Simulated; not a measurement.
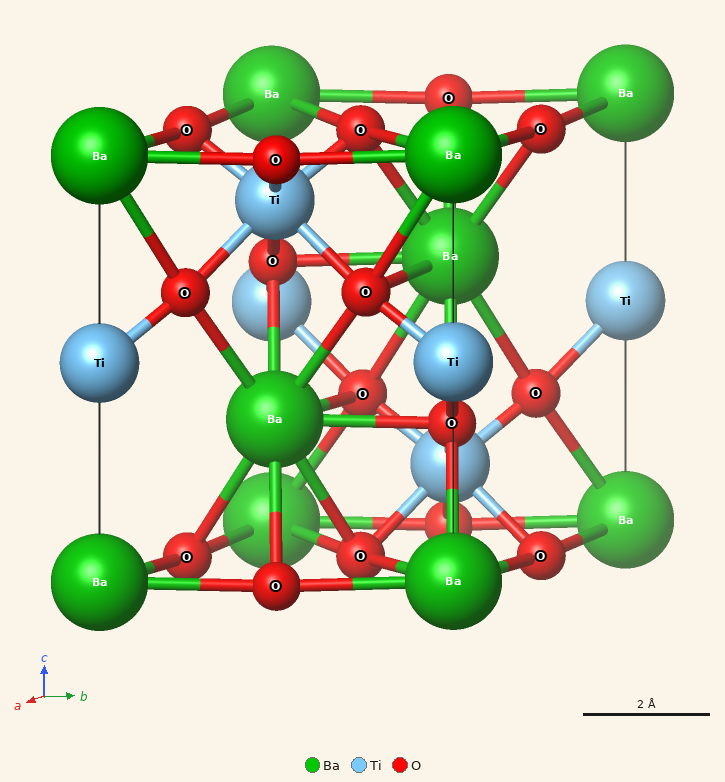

*The structure (ball-and-stick view of the cell 3 times as large as that of the calculation, set on its symmetry axes, seen at an oblique angle). An atom can appear more than once, as a periodic image.*

Run report: BaTiO$_{3}$, single-point calculation

BaTiO$_{3}$ (5 atoms in the cell), computed with DFT LDA, scalar-relativistic, plane waves, PAW, spin-polarised.

The structure derives from an entry of the Crystallography Open Database. Figures and captions count atoms from 1; the log counts them from 0 in places.

Input file:
```yaml
crystal:
  lattice:
    - [2.8276681575, 1.6325549719, 2.317731608]
    - [-2.8276681575, 1.6325549719, 2.317731608]
    - [0.0, -3.2651099438, 2.317731608]
  atoms:
    - { symbol: Ba, position: [0.0, 0.0, 0.0] }
    - { symbol: Ti, position: [0.514, 0.514, 0.514], spin: 1.0 }
    - { symbol: O, position: [0.4916, 0.4916, 0.9815] }
    - { symbol: O, position: [0.4916, 0.9815, 0.4916] }
    - { symbol: O, position: [0.9815, 0.4916, 0.4916] }
basis:
  ecutwfc: 420
kpoints:
  mp_grid: { grid: [6, 6, 6] }
hamiltonian:
  xc: lda
scf:
  occupations: { method: gaussian, width: 0.1 }
  lower_state_search: "off"
output:
  forces: true
  stress: true
  eigenvalues: true
  populations: true
magnetization:
  spin_polarized: true
```

Command:
```bash
dft run input.yaml --threads 2 --pin off --max-ram 5120MiB --backend cpu --events-out ev --progress --plain --runs-dir out
```

The program's output:
```
Engine: dft, x86_64-unknown-linux-gnu
Pseudopotentials: kind: paw
Pseudopotential: Ba, paw, valence charge 10, recommended cutoff 420 eV (normal), Ba.paw
Pseudopotential: Ti, paw, valence charge 12, recommended cutoff 420 eV (normal), Ti.paw
Pseudopotential: O, paw, valence charge 6, recommended cutoff 420 eV (normal), O.paw
Functional definition: SPW92
  exchange = slater_x
  correlation = pw_c
Crystal: 5 atoms, lattice volume = 64.196 Å³
Basis set: ecut = 420 eV, 1237 PW (Γ)
Bands: 26, of which v1, the nominal top of the filled ones, is band 20 counted from 1 (19 counted from 0)
Symmetry: 6 space group operations
Space group: R3m (ITA 160), of the structure as read, at distance tolerance 4.0e-5 Å
Magnetic group: BNS 160.65 (UNI 1295), of the structure as read, at distance tolerance 4.0e-5 Å
k-points: 32 of 216 (time reversal used)
Non-local potential: Ba, projectors of the file, l = 0: 3, l = 1: 2, l = 2: 2, l = 3: 2
Non-local potential: Ti, projectors of the file, l = 0: 3, l = 1: 2, l = 2: 3, l = 3: 1
Non-local potential: O, projectors of the file, l = 0: 2, l = 1: 2, l = 2: 1
PAW form: soft (Blöchl's): semilocal exchange-correlation on the pseudo side does not see the compensation charge
PAW frozen core: Ba, regenerated for the run's functional, and the local potential with it (the file was generated under x = pbe(κ = 0.804, μ = 0.2195149727645171), c = pbe(β = 0.06672455060314922))
PAW frozen core: Ti, regenerated for the run's functional, and the local potential with it (the file was generated under x = pbe(κ = 0.804, μ = 0.2195149727645171), c = pbe(β = 0.06672455060314922))
PAW frozen core: O, regenerated for the run's functional, and the local potential with it (the file was generated under x = pbe(κ = 0.804, μ = 0.2195149727645171), c = pbe(β = 0.06672455060314922))
PAW one-centre angular grid: Ba, 194 points (default); XC on 64 Gauss nodes
PAW one-centre angular grid: Ti, 590 points (default); XC on 64 Gauss nodes
PAW one-centre angular grid: O, 110 points (default); XC on 64 Gauss nodes
Initial density: superposition of atomic densities (chi_scale 0.1, normalization cell, long waves kept (reshape's long-wave potential 0.00 eV rms))
Starting moments: Σ|m| = 1 μB on 1 of 5 sites
Initial wavefunctions: pseudopotential atomic-orbital guess
Functional: x = slater, c = lda
SCF iter   1: F=—  HF=-9904.824997 eV  |F-HF|=—  |Δ(HF+E_count)|=         —  Δρ=4.85e-2 (↑4.85e-2 ↓3.44e-2)  dr2=1.89e0  dr2_m=5.83e-1  M=0.000 μB ∫|m|=0.219 μB  β_m=0.30  ethr=3.10e-3  ⟨swp⟩=7.2  Hψ=8806  notcnv=0
preconditioner: auto → Resta (q_TF=auto, 2.521 Å⁻¹)  ε∞=5.6  [insulator: Δε(μ)=2.264 eV  Ē_g=11.824 eV  σ=0.100 eV  W_gap=1.00  n_scr=18 (ndim 8)  ℏωp=25.4 eV  f_vac=0.000  D(μ)=0.00/eV (n_scr^D=0)  ε∞_Penn≈5.6]
spin=Collinear: Resta preconditioning applied to the charge; magnetization (m = ρ↑ − ρ↓) channel mixes plain (no charge-response kernel on spin).
SCF iter   2: F=—  HF=-9904.597572 eV  |F-HF|=—  |Δ(HF+E_count)|=   2.27e-1  Δρ=3.27e-2 (↑3.27e-2 ↓2.42e-2)  dr2=8.68e-1  dr2_m=3.06e-1  M=0.000 μB ∫|m|=0.177 μB  β_m=0.30  ethr=3.10e-3  ⟨swp⟩=2.1  Hψ=2465  notcnv=0  defer=109
SCF iter   3: F=—  HF=-9904.428918 eV  |F-HF|=—  |Δ(HF+E_count)|=   1.69e-1  Δρ=1.94e-2 (↑1.50e-2 ↓1.94e-2)  dr2=8.56e-2  dr2_m=1.57e-1  M=0.000 μB ∫|m|=0.153 μB  β_m=0.30  ethr=2.17e-3  ⟨swp⟩=3.0  Hψ=3470  notcnv=0  defer=112
SCF iter   4: F=—  HF=-9904.428861 eV  |F-HF|=—  |Δ(HF+E_count)|=   5.69e-5  Δρ=1.36e-2 (↑1.11e-2 ↓1.36e-2)  dr2=2.13e-2  dr2_m=8.53e-2  M=0.000 μB ∫|m|=0.119 μB  β_m=0.30  ethr=2.14e-4  ⟨swp⟩=2.1  Hψ=2636  notcnv=0  defer=112
SCF iter   5: F=—  HF=-9904.434254 eV  |F-HF|=—  |Δ(HF+E_count)|=   5.39e-3  Δρ=9.16e-3 (↑9.16e-3 ↓8.81e-3)  dr2=1.44e-3  dr2_m=4.69e-2  M=0.000 μB ∫|m|=0.093 μB  β_m=0.30  ethr=5.32e-5  ⟨swp⟩=2.0  Hψ=3075  notcnv=0  defer=112
SCF iter   6: F=—  HF=-9904.440816 eV  |F-HF|=—  |Δ(HF+E_count)|=   6.56e-3  Δρ=6.85e-3 (↑6.36e-3 ↓6.85e-3)  dr2=2.63e-4  dr2_m=2.57e-2  M=0.000 μB ∫|m|=0.074 μB  β_m=0.30  ethr=3.60e-6  ⟨swp⟩=2.0  Hψ=2845  notcnv=0  defer=112
SCF iter   7: F=—  HF=-9904.444335 eV  |F-HF|=—  |Δ(HF+E_count)|=   3.52e-3  Δρ=4.92e-3 (↑4.92e-3 ↓4.91e-3)  dr2=1.32e-5  dr2_m=1.42e-2  M=0.000 μB ∫|m|=0.058 μB  β_m=0.30  ethr=6.58e-7  ⟨swp⟩=2.0  Hψ=2302  notcnv=0  defer=112
Mixer restart at iter 7: flushing history
spin-set hold released at iteration 7 (site moments contracting): the magnetisation degrees of freedom join the quasi-Newton model from the next iteration; the mixer history was flushed
SCF iter   8: F=—  HF=-9904.446310 eV  |F-HF|=—  |Δ(HF+E_count)|=   1.98e-3  Δρ=3.69e-3 (↑3.69e-3 ↓3.66e-3)  dr2=7.43e-6  dr2_m=7.93e-3  M=0.000 μB ∫|m|=0.046 μB  β_m=0.65  ethr=3.31e-8  ⟨swp⟩=2.8  Hψ=3290  notcnv=0  defer=112
SCF iter   9: F=—  HF=-9904.448889 eV  |F-HF|=—  |Δ(HF+E_count)|=   2.58e-3  Δρ=3.43e-4 (↑2.74e-4 ↓3.43e-4)  dr2=5.31e-6  dr2_m=5.55e-5  M=0.000 μB ∫|m|=0.007 μB  β_m=0.82  ethr=1.86e-8  ⟨swp⟩=3.2  Hψ=3898  notcnv=0  defer=112
SCF iter  10: F=—  HF=-9904.448918 eV  |F-HF|=—  |Δ(HF+E_count)|=   2.84e-5  Δρ=1.91e-4 (↑1.91e-4 ↓5.34e-5)  dr2=2.70e-5  dr2_m=5.50e-6  M=0.000 μB ∫|m|=0.002 μB  β_m=0.87  ethr=1.33e-8  ⟨swp⟩=2.4  Hψ=2874  notcnv=0  defer=112
SCF iter  11: F=—  HF=-9904.448923 eV  |F-HF|=—  |Δ(HF+E_count)|=   5.07e-6  Δρ=1.63e-4 (↑9.68e-5 ↓1.63e-4)  dr2=4.25e-5  dr2_m=8.62e-7  M=0.000 μB ∫|m|=0.001 μB  β_m=0.67  ethr=1.33e-8  ⟨swp⟩=2.4  Hψ=2910  notcnv=0  defer=112
iter 12 did not close the SCF: its close was put off for a magnetic moment that had not settled (scf_convergence_deferred on its scf_iter line)
SCF iter  12: F=-9904.448916 eV  HF=-9904.448916 eV  |F-HF|=1.16e-8  |Δ(HF+E_count)|=   7.16e-6  Δρ=5.21e-6 (↑5.21e-6 ↓4.46e-6)  dr2=3.27e-9  dr2_m=1.30e-8  M=0.000 μB ∫|m|=0.000 μB  β_m=0.81  ethr=2.50e-10  ⟨swp⟩=11.2  Hψ=10908  notcnv=0
iter 13 did not close the SCF: its close was put off for a magnetic moment that had not settled (scf_convergence_deferred on its scf_iter line)
SCF iter  13: F=-9904.448916 eV  HF=-9904.448916 eV  |F-HF|=4.07e-10  |Δ(HF+E_count)|=   1.55e-8  Δρ=1.20e-6 (↑4.85e-7 ↓1.20e-6)  dr2=6.42e-10  dr2_m=2.65e-10  M=0.000 μB ∫|m|=0.000 μB  β_m=0.77  ethr=8.16e-12  ⟨swp⟩=1.0  Hψ=4594  notcnv=0
SCF iter  14: F=-9904.448916 eV  HF=-9904.448916 eV  |F-HF|=1.82e-12  |Δ(HF+E_count)|=  3.64e-12  Δρ=1.05e-7 (↑1.05e-7 ↓8.39e-8)  dr2=1.98e-12  dr2_m=4.64e-12  M=0.000 μB ∫|m|=0.000 μB  ethr=1.61e-12  ⟨swp⟩=1.0  Hψ=4656  notcnv=0
WARN: the starting moments were not kept: the SCF closed with an absolute magnetisation of 1.0e-6 μB, where they sum to 1 μB in size (1 site). That is at most 0.1 of that sum. Measured as dr2_m measures the in/out step, that magnetisation stands 1.7e-13 eV from none, at or under the dr2_threshold of 1.0e-7 eV: it is no larger than a step whose dr2_m would equal this threshold. The system may hold no moment; this SCF shows only that its start led to no more than that. To try another start: raise the starting moments (crystal.atoms[].spin, magnetization.per_species, magnetization.initial_magnetization, or on a non-collinear deck that types none of these the spinor_matrix: blocks that start its atoms; where the total moment is fixed, keep their sum and leave initial_magnetization as it is; typed ones take the place of any that the run laid by itself, positive ones on a crystal's lanthanoids without a Hubbard term where scf.initial_density.shell_occupations: [] is typed) or, if the notice of its spin-set hold's release reads "site moments contracting" or "site moments show no strong build", lengthen the hold (scf.mixing.spin_hold: { on: { confirm: 4 } }). Each may lead to a state that holds a moment. A second SCF, from the converged charge density, with the starting moments and any scf.initial_density.shell_occupations laid on it anew, would have followed, and was not run: the deck does not ask for one (magnetization.retry_lost_moments is false, the default). To let it run, set magnetization.retry_lost_moments: true and run the deck again, where that key's refused combinations let it; where memory then withholds it, that run's warning says so.
SCF 1 converged in 14 iterations: F = -9904.448916 eV  dr2 = 1.98e-12
  greatest PAW one-centre occupation: 0.999 electrons in one spin orbital (limit 2), on the Ti atom at site 1 (counted from 0), in its partial waves of l = 0
```

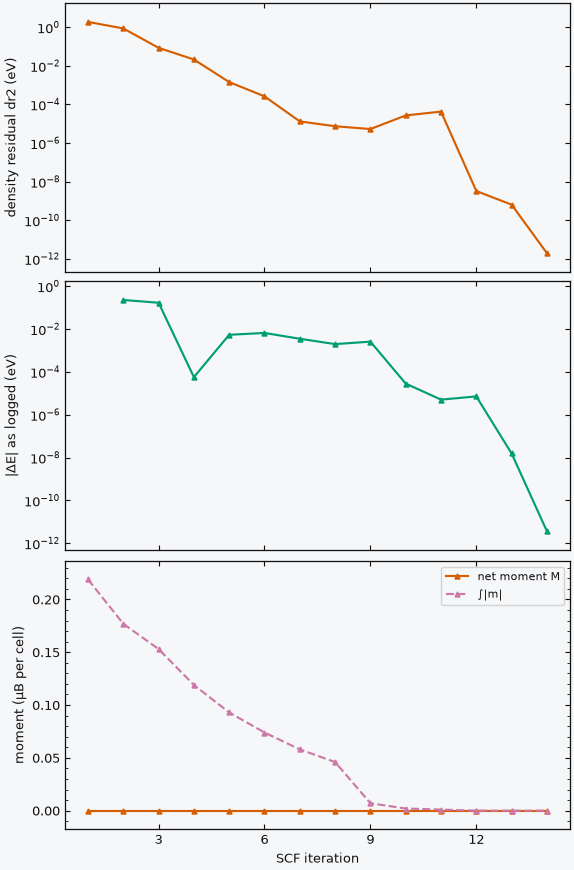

*Convergence of the self-consistent field: density residual dr2, size of the energy change and magnetic moment against the SCF iteration.*

The residual comes down, with one marked jump up, by a factor of about 5, at step 10. The net moment stays at 0.0 μB per cell, and ∫|m| falls to zero.

```
SCF converged after 14 iterations
Magnetization: 0.0000 μB (20.0000 up, 20.0000 down)
Absolute magnetization: 0.0000 μB (∫|ρ↑−ρ↓|, with the PAW one-centre terms)
Spin contamination: 0.0000 ħ² per cell (⟨S²⟩ above its minimum at these occupations)
Per-site moments (μB) at R_I (Å): [(-3.006389877401665e-8, 1.150077646703902), (-2.15563124595065e-7, 0.7737503776574036), (9.170050863266822e-8, 0.7737503776574036), (9.170050875152883e-8, 0.7737503776574038), (9.17005088925498e-8, 0.7737503776574038)]
Free energy (F): -9904.448916 eV
Harris-Foulkes:  -9904.448916 eV  (|F-HF|=1.82e-12)
Internal energy: -9904.448916 eV  (E = F + TS)
E sigma→0 (E₀):  -9904.448916 eV
Fermi energy:    11.014989 eV
--- Per-component energies (eV) ---
  E_band       = -149.808185
  E_kinetic    = 966.394641
  E_local      = -2123.599059  (includes V_loc(G=0)·N_el)
  E_nonlocal   = 216.413944
  E_hartree    = 824.782332
  E_xc         = -485.079871
  E_vxc        = -542.414099  (∫ρ·V_xc dr)
  E_paw        = -6495.107278  (= ΣΔE_a)
  E_vpaw       = -316.175664  (= ΣTr[D̂ρ^β])
  E_aug_tail   = 0.007454  (compensation charges beyond the density's cutoff)
  E_ewald      = -2809.160310
  E_core_change = 0.899230  (= ΣΔE_core)
  E_smearing   = -0.000000  (= −TS)
  E_closure    = 0.000000  (closes the sum)
  Σ components = -9904.448916   (vs F -9904.448916, Δ=0.00e0)
--- Forces (eV/Å), atoms counted from 1 ---
  atom   1  Ba     0.00000000    -0.00000000     0.11882590
  atom   2  Ti     0.00000000     0.00000000     0.10368101
  atom   3  O      0.00000000    -0.04397211    -0.07414001
  atom   4  O     -0.03808097     0.02198606    -0.07414001
  atom   5  O      0.03808097     0.02198606    -0.07414001
  max |Σ_I F_I| component: 8.69e-5 eV/Å
--- Stress (GPa, compression-positive) ---
       -6.050044      -0.000000      -0.000000
       -0.000000      -6.050044      -0.000000
       -0.000000      -0.000000      -6.178010
  P = ⅓ Tr σ = -6.0927 GPa (-60.927 kbar)
--- Band table (eV; the first three rows and the last of 64) ---
  k-point 0 ↑: bands = ["-45.7404", "-22.3302", "-22.3302", "-22.3215", "-14.7125", "-6.6320", "-5.9330", "-5.9330", "0.1304", "0.1304", "0.1332", "7.6676", "7.6676", "7.6732", "8.5244", "8.5244", "8.7518", "9.3725", "9.5119", "9.5119", "12.1767", "12.1767", "12.3188", "14.4046", "14.4046", "14.9003"]
  k-point 1 ↑: bands = ["-45.7402", "-22.3418", "-22.3296", "-22.3228", "-14.6826", "-6.6563", "-5.9240", "-5.9071", "0.1719", "0.1743", "0.2459", "7.2110", "7.5832", "7.5961", "8.2414", "8.2758", "8.5856", "8.9548", "9.3884", "9.4014", "12.2251", "12.5672", "12.5921", "14.4014", "15.0188", "15.3890"]
  k-point 2 ↑: bands = ["-45.7397", "-22.3682", "-22.3284", "-22.3222", "-14.6217", "-6.7901", "-5.9060", "-5.7486", "0.2582", "0.2633", "0.4696", "6.3624", "7.3249", "7.3389", "7.8924", "7.9396", "8.2837", "8.3977", "9.0766", "9.1660", "12.2940", "13.2712", "13.3543", "14.3877", "15.8083", "16.3965"]
  k-point 31 ↓: bands = ["-45.7377", "-22.3773", "-22.3773", "-22.3684", "-14.4447", "-5.7067", "-5.6971", "-5.6971", "-0.6219", "-0.6219", "-0.6151", "5.4965", "6.1877", "6.1877", "7.5177", "7.5177", "7.5559", "9.8407", "9.8407", "9.8558", "14.2209", "14.3526", "14.3526", "16.5224", "16.5224", "16.7048"]
--- Löwdin populations: 5 sites ---
  site symbol       q [e]    m [muB]
     0     Ba      8.2344     0.0000
     1     Ti     10.8592    -0.0000
     2      O      6.8447     0.0000
     3      O      6.8447     0.0000
     4      O      6.8447     0.0000
  spilling = 0.009307 (of n_electrons = 40.000000)
```

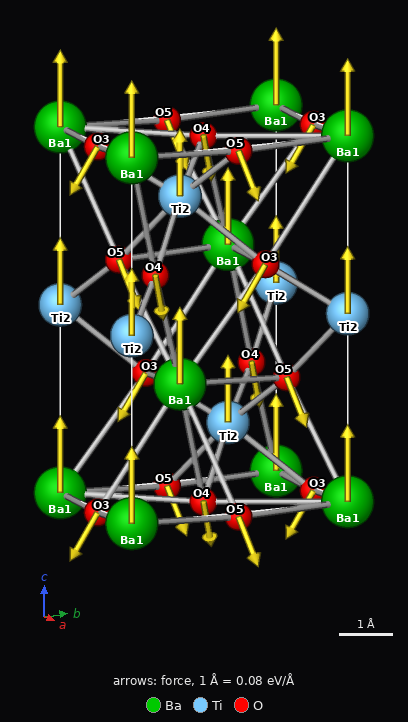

*Forces on the atoms as yellow arrows (ball-and-stick view of the cell 3 times as large as that of the calculation, set on its symmetry axes, seen slightly off an axis; atoms are numbered from 1 in the order of the input).*

The largest act on Ba1 (0.12 eV/Å); Ti2 (0.10 eV/Å); all 3 O atoms (0.09 eV/Å). The geometry is not a stationary point of this energy.

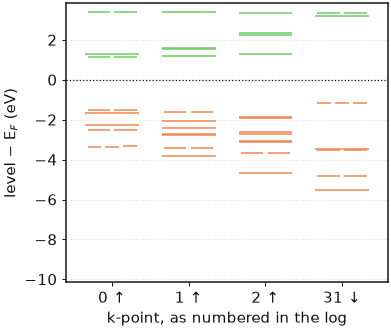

*Kohn–Sham levels near the Fermi level (dotted) at the few k-points that the log prints; levels within 0.02 eV of each other stand side by side.*

Among these points the highest filled and lowest empty levels are 2.32 eV apart, which is the gap on the mesh.

Key numbers:

- outcome: converged
- space group (tolerance 0.01 Å): R3m (160)
- electrons treated: 40
- free energy: −9904.4489 eV
- Fermi energy: 11.015 eV
- gap on the k-point mesh: 2.32 eV
- net moment of the cell: 0.00 μB
- integrated absolute moment: 0.00 μB
- pressure: −6.09 GPa
- largest force (length of the vector): 0.119 eV/Å
- hardware: 2 threads of Intel Xeon (Sapphire Rapids), 32 GiB of memory available, shared host
- wall time: 14 s (CPU time 27 s)
- peak memory: 0.49 GiB

Notes:

The program warns: some starting moments were not kept. The cell is under a tension of 6.1 GPa at this level, so it is not at its equilibrium volume.
